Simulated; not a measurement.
# BSi2 (quartet): correlated methods under varied settings

Aim: run BSi2 (quartet) at one geometry under a spread of methods and options, and see what each costs and gives.

Method: the settings change from run to run; program: unnamed code, Gaussian basis.

20 further runs of the same task are left out: 9 that didn't finish, 11 set aside as unsound or not needed. Runs told in other sessions of the task aren't counted.

**1. The geometry**

The geometry is a PBE0/def2-TZVP stationary point (not a proven minimum).

3 atoms, charge 0, spin multiplicity 4.

Atoms are counted from 1 here; the program's logs count them from 0.

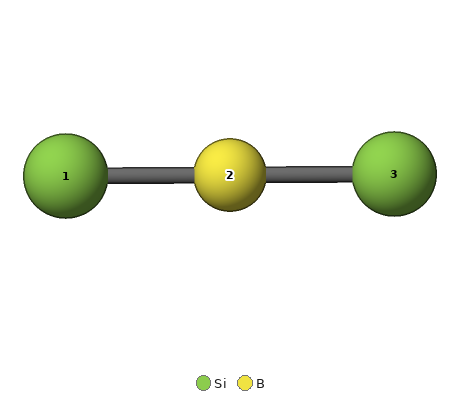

The geometry (silicon green, boron yellow); atoms are numbered from 1 in the order of the file.

**2. CASCI(3,6)/6-31G**

Contents of in.yaml:

```yaml
crystal:
  periodic: [false, false, false]
  atoms:
    - {symbol: Si, position_ang: [0.000000, 0.000000, 1.954501]}
    - {symbol: B, position_ang: [0.000000, 0.000000, 0.000000]}
    - {symbol: Si, position_ang: [0.000000, 0.000000, -1.954501]}
basis:
  gaussian: {orbitals: 6-31G}
magnetization: {spin_polarized: false, initial_magnetization: 3}
correlation: {active_space: {window: {electrons: 3, orbitals: 6}, fixed_orbitals: true}}
output: {forces: true}
```

Launch:

```bash
dft run in.yaml --threads 1 --pin off --events-out ev --progress --plain --max-ram 2393MiB
```

The program printed:

```text
Functional definition: HF
  name "HF"
  cite "Fock, Z. Phys. 61, 126 (1930) doi:10.1007/BF01340294"
  parent pbe
  exchange = exact_x
  correlation = 0
406 factors; integrals over basis functions are off by at most 8.9e-5 eV
mean field evaluation 1: about -16387.1431 eV, gradient 6.2e0 eV
mean field evaluation 2: about -16387.1466 eV, gradient 6.2e0 eV
mean field evaluation 4: about -16387.6039 eV, gradient 6.0e-1 eV
mean field evaluation 8: about -16387.6176 eV, gradient 4.1e-3 eV
mean field evaluation 16: about -16387.6176 eV, gradient 3.0e-5 eV
mean field evaluation 32: about -16389.5500 eV, gradient 8.9e-5 eV
mean field evaluation 64: about -16388.6225 eV, gradient 4.4e0 eV
mean field evaluation 96: about -16388.6726 eV, gradient 3.9e0 eV
mean field evaluation 128: about -16388.1481 eV, gradient 5.1e-3 eV
mean field -16389.55003015 eV, -602.3048543720 hartree, gradient 1.7e-6 eV, S^2 3.750000; 15 other end points of the search recorded, 0 dependent functions left out
reference -16389.55003015 eV, -602.3048543720 hartree; 18, 15 occupied and 17, 20 virtual orbitals, 406 factors
state -16389.73256787 eV, -602.3115625096 hartree
the calculation of the forces begins
Total energy: -16389.73256787 eV, -602.3115625096 hartree
Atom 0 at     0.000000     0.000000     1.954501 Å, force    -0.000000    -0.000000     0.672584 eV/Å
Atom 1 at     0.000000     0.000000     0.000000 Å, force    -0.000000     0.000000     0.000000 eV/Å
Atom 2 at     0.000000     0.000000    -1.954501 Å, force    -0.000000    -0.000000    -0.672584 eV/Å
Dipole moment:     0.000000    -0.000000    -0.000000 e Å
```

Run time: 1.1 s. Hardware: 1 thread of Intel Xeon Platinum 8488C, shared host.

From the report: 6 determinants; active occupations 0.99, 0.98, 0.97, 0.03, 0.02, 0.01.

**3. CCSD on ROHF/6-31G**

Edit in.yaml of step 2 so:

```diff
@@ -9,3 +9,3 @@
 magnetization: {spin_polarized: false, initial_magnetization: 3}
-correlation: {active_space: {window: {electrons: 3, orbitals: 6}, fixed_orbitals: true}}
-output: {forces: true}
+hamiltonian: {pseudopotentials: {relativity: none}}
+correlation: {method: ccsd, electrons: outside_noble_gas}
```

The command is unchanged.

The program printed (excerpt; [...] marks lines left out):

```text
Functional definition: HF
  name "HF"
  cite "Fock, Z. Phys. 61, 126 (1930) doi:10.1007/BF01340294"
  parent pbe
[...]
406 factors; integrals over basis functions are off by at most 8.9e-5 eV
[...]
mean field -16389.55003015 eV, -602.3048543720 hartree, gradient 1.7e-6 eV, S^2 3.750000; 16 other end points of the search recorded, 0 dependent functions left out
[...]
determinant -16389.55003015 eV, -602.3048543720 hartree, with singles and doubles -16393.06661222 eV, -602.4340863795 hartree
determinant -16388.14805472 eV, -602.2533327251 hartree, with singles and doubles -16392.73465604 eV, -602.4218872149 hartree
determinant -16387.61760476 eV, -602.2338390487 hartree, with singles and doubles -16392.44968135 eV, -602.4114145880 hartree
determinant -16386.66679979 eV, -602.1988976106 hartree, with singles and doubles -16390.51265722 eV, -602.3402302645 hartree
determinant -16389.55003015 eV, -602.3048543720 hartree, with singles and doubles -16393.06606322 eV, -602.4340662042 hartree
determinant -16388.14805472 eV, -602.2533327251 hartree, with singles and doubles -16392.74026237 eV, -602.4220932435 hartree
11 core orbitals not correlated: weight in the atoms' cores, before any rotation towards them, 1.000 or more for the frozen orbitals, at most 0.000 for the correlated occupied ones
reference -16389.55003015 eV, -602.3048543720 hartree; 7, 4 occupied and 17, 20 virtual orbitals, 406 factors
second order -2.58019986 eV of doubles, -0.04574166 eV of singles
cycle   1  -3.51603293 eV  change    1.4e-7 eV  update   3.1e-6
Total energy: -16393.06606308 eV, -602.4340661990 hartree
```

Run time: 4 s. Hardware: 1 thread of Intel Xeon Platinum 8488C, shared host.

From the report: correlation -3.5160 eV; T1 0.029; largest double amplitude 0.11.

**4. CASSCF(5,4)/cc-pVDZ**

Contents of in.yaml:

```yaml
crystal:
  periodic: [false, false, false]
  atoms:
    - {symbol: Si, position_ang: [0.000000, 0.000000, 1.954501]}
    - {symbol: B, position_ang: [0.000000, 0.000000, 0.000000]}
    - {symbol: Si, position_ang: [0.000000, 0.000000, -1.954501]}
basis:
  gaussian: {orbitals: cc-pVDZ, point_charges: [{charge: -0.50, position_ang: [3.309, -0.524, 0.083]}]}
magnetization: {spin_polarized: false, initial_magnetization: 3}
correlation: {active_space: {window: {electrons: 5, orbitals: 4}}}
```

Launched as before.

The program printed (excerpt; [...] marks lines left out):

```text
Functional definition: HF
  name "HF"
  cite "Fock, Z. Phys. 61, 126 (1930) doi:10.1007/BF01340294"
  parent pbe
[...]
503 factors; integrals over basis functions are off by at most 9.8e-4 eV
[...]
mean field -16391.67857353 eV, -602.3830768984 hartree, gradient 1.9e-6 eV, S^2 3.750000; 10 other end points of the search recorded, 0 dependent functions left out
reference -16391.67857353 eV, -602.3830768984 hartree; 18, 15 occupied and 32, 35 virtual orbitals, 503 factors
state -16391.67857353 eV, -602.3830768984 hartree
Total energy: -16391.67857353 eV, -602.3830768984 hartree
```

Run time: 3.2 s. Hardware: 1 thread of Intel Xeon Platinum 8488C, shared host.

From the report: 4 determinants; active occupations 2.00, 1.00, 1.00, 1.00. With so small a space the active step adds no correlation: the energy is the mean field's.

**5. CCSD on ROHF/cc-pVDZ**

Contents of in.yaml:

```yaml
crystal:
  periodic: [false, false, false]
  atoms:
    - {symbol: Si, position_ang: [0.000000, 0.000000, 1.954501]}
    - {symbol: B, position_ang: [0.000000, 0.000000, 0.000000]}
    - {symbol: Si, position_ang: [0.000000, 0.000000, -1.954501]}
basis:
  gaussian: {orbitals: cc-pVDZ}
magnetization: {spin_polarized: false, initial_magnetization: 3}
correlation: {method: ccsd, electrons: all, diis_vectors: 4}
```

The command is unchanged.

The program printed (excerpt; [...] marks lines left out):

```text
Functional definition: HF
  name "HF"
  cite "Fock, Z. Phys. 61, 126 (1930) doi:10.1007/BF01340294"
  parent pbe
[...]
503 factors; integrals over basis functions are off by at most 9.8e-4 eV
[...]
mean field -16391.49550369 eV, -602.3763492059 hartree, gradient 1.6e-6 eV, S^2 3.750000; 13 other end points of the search recorded, 0 dependent functions left out
[...]
determinant -16391.49550369 eV, -602.3763492059 hartree, with singles and doubles -16398.09549081 eV, -602.6188942590 hartree
determinant -16389.96357177 eV, -602.3200517463 hartree, with singles and doubles -16397.45811544 eV, -602.5954711460 hartree
determinant -16389.91512735 eV, -602.3182714467 hartree, with singles and doubles -16397.00207091 eV, -602.5787118188 hartree
determinant -16389.43093648 eV, -602.3004777604 hartree, with singles and doubles -16397.15025878 eV, -602.5841576225 hartree
determinant -16388.72742705 eV, -602.2746242658 hartree, with singles and doubles -16395.62317672 eV, -602.5280383918 hartree
reference -16391.49550369 eV, -602.3763492059 hartree; 18, 15 occupied and 32, 35 virtual orbitals, 503 factors
second order -5.29884484 eV of doubles, -0.10587869 eV of singles
cycle   1  -6.59955975 eV  change    4.3e-4 eV  update   8.2e-4
[...]
cycle   7  -6.59949365 eV  change   -1.3e-5 eV  update   2.6e-6
Total energy: -16398.09499734 eV, -602.6188761242 hartree
```

Run time: 13 s. Hardware: 1 thread of Intel Xeon Platinum 8488C, shared host; peak memory 0.25 GiB.

From the report: correlation -6.5995 eV; T1 0.016; largest double amplitude 0.09.

**6. NEVPT2(3,9)/cc-pVDZ**

Edit in.yaml of step 5 so:

```diff
@@ -9,2 +9,2 @@
 magnetization: {spin_polarized: false, initial_magnetization: 3}
-correlation: {method: ccsd, electrons: all, diis_vectors: 4}
+correlation: {method: sc_nevpt2, electrons: outside_noble_gas, active_space: {window: {electrons: 3, orbitals: 9}}}
```

The command is unchanged.

The program printed (excerpt; [...] marks lines left out):

```text
Functional definition: HF
  name "HF"
  cite "Fock, Z. Phys. 61, 126 (1930) doi:10.1007/BF01340294"
  parent pbe
[...]
503 factors; integrals over basis functions are off by at most 9.8e-4 eV
[...]
mean field -16391.49550369 eV, -602.3763492059 hartree, gradient 1.6e-6 eV, S^2 3.750000; 12 other end points of the search recorded, 0 dependent functions left out
reference -16391.49550369 eV, -602.3763492059 hartree; 18, 15 occupied and 32, 35 virtual orbitals, 503 factors
state -16391.81261917 eV, -602.3880029850 hartree
state -16391.81261917 eV, -602.3880029850 hartree; corrected -16396.62455819 eV, -602.5648384823 hartree
Total energy: -16396.62455819 eV, -602.5648384823 hartree
```

Run time: 18 s. Hardware: 1 thread of Intel Xeon Platinum 8488C, shared host.

From the report: 22 determinants; active occupations 0.99, 0.98, 0.97, 0.03, 0.02, 0.01, 0.00, 0.00, 0.00.

**7. CCSD(T) on UHF/6-31G***

Contents of in.yaml:

```yaml
crystal:
  periodic: [false, false, false]
  atoms:
    - {symbol: Si, position_ang: [0.000000, 0.000000, 1.954501]}
    - {symbol: B, position_ang: [0.000000, 0.000000, 0.000000]}
    - {symbol: Si, position_ang: [0.000000, 0.000000, -1.954501]}
basis:
  gaussian: {orbitals: "6-31G*"}
magnetization: {spin_polarized: true, initial_magnetization: 3}
correlation: {method: ccsd_t, electrons: outside_noble_gas}
accuracy: high
```

The command is unchanged.

The program printed (excerpt; [...] marks lines left out):

```text
Functional definition: HF
  name "HF"
  cite "Fock, Z. Phys. 61, 126 (1930) doi:10.1007/BF01340294"
  parent pbe
[...]
945 factors; integrals over basis functions are off by at most 3.5e-9 eV
[...]
mean field -16390.65803113 eV, -602.3455726569 hartree, gradient 1.4e-8 eV, S^2 3.781235; 19 other end points of the search recorded, 0 dependent functions left out
determinant -16390.65803113 eV, -602.3455726569 hartree, with singles and doubles -16396.36566752 eV, -602.5553244256 hartree
determinant -16389.74544705 eV, -602.3120358106 hartree, with singles and doubles -16395.57477599 eV, -602.5262596979 hartree
determinant -16389.28398557 eV, -602.2950774142 hartree, with singles and doubles -16395.31377253 eV, -602.5166679977 hartree
determinant -16389.09657941 eV, -602.2881903645 hartree, with singles and doubles -16395.73442712 eV, -602.5321267688 hartree
[...]
determinant -16387.87265724 eV, -602.2432120545 hartree, with singles and doubles -16393.91030062 eV, -602.4650913561 hartree
determinant -16387.47588493 eV, -602.2286309412 hartree, with singles and doubles -16394.20792985 eV, -602.4760290289 hartree
determinant -16387.27168494 eV, -602.2211267299 hartree, with singles and doubles -16394.03438514 eV, -602.4696513781 hartree
11 core orbitals not correlated: weight in the atoms' cores, before any rotation towards them, 1.000 or more for the frozen orbitals, at most 0.000 for the correlated occupied ones
reference -16390.65803113 eV, -602.3455726569 hartree; 7, 4 occupied and 35, 38 virtual orbitals, 945 factors
second order -4.52457266 eV of doubles, -0.00000000 eV of singles
cycle   1  -5.70726796 eV  change    3.7e-4 eV  update   8.6e-4
[...]
cycle  19  -5.70717606 eV  change   5.0e-10 eV  update  4.5e-10
perturbative correction -0.25047761 eV, -0.0092048823 hartree
Total energy: -16396.61568480 eV, -602.5645123910 hartree
```

Run time: 20 s. Hardware: 1 thread of Intel Xeon Platinum 8488C, shared host.

From the report: ⟨S²⟩ of the determinant 3.781 (pure quartet: 3.75); correlation -5.9577 eV; T1 0.027; largest double amplitude 0.09.

**8. The runs in one table**

```tsv
level	correlated	functions	energy (eV)	time
CASCI(3,6)/6-31G		35	-16389.7326	1.1 s
CCSD on ROHF/6-31G	outside noble gas	35	-16393.0661	4 s
CASSCF(5,4)/cc-pVDZ (beside a point charge)		50	-16391.6786	3.2 s
CCSD on ROHF/cc-pVDZ	all	50	-16398.0950	13 s
NEVPT2(3,9)/cc-pVDZ	outside noble gas	50	-16396.6246	18 s
CCSD(T) on UHF/6-31G*	outside noble gas	53	-16396.6157	20 s
```

**9. What came out**

```
quantity                        value
    runs                            6
quickest      CASCI(3,6)/6-31G, 1.1 s
 slowest  CCSD(T) on UHF/6-31G*, 20 s
```

In words: Total energies in different bases, with other cores or another treatment of relativity can't be set against each other. CCSD(T) on UHF/6-31G* took 18 times as long as CASCI(3,6)/6-31G; the jobs differ in more than the method.
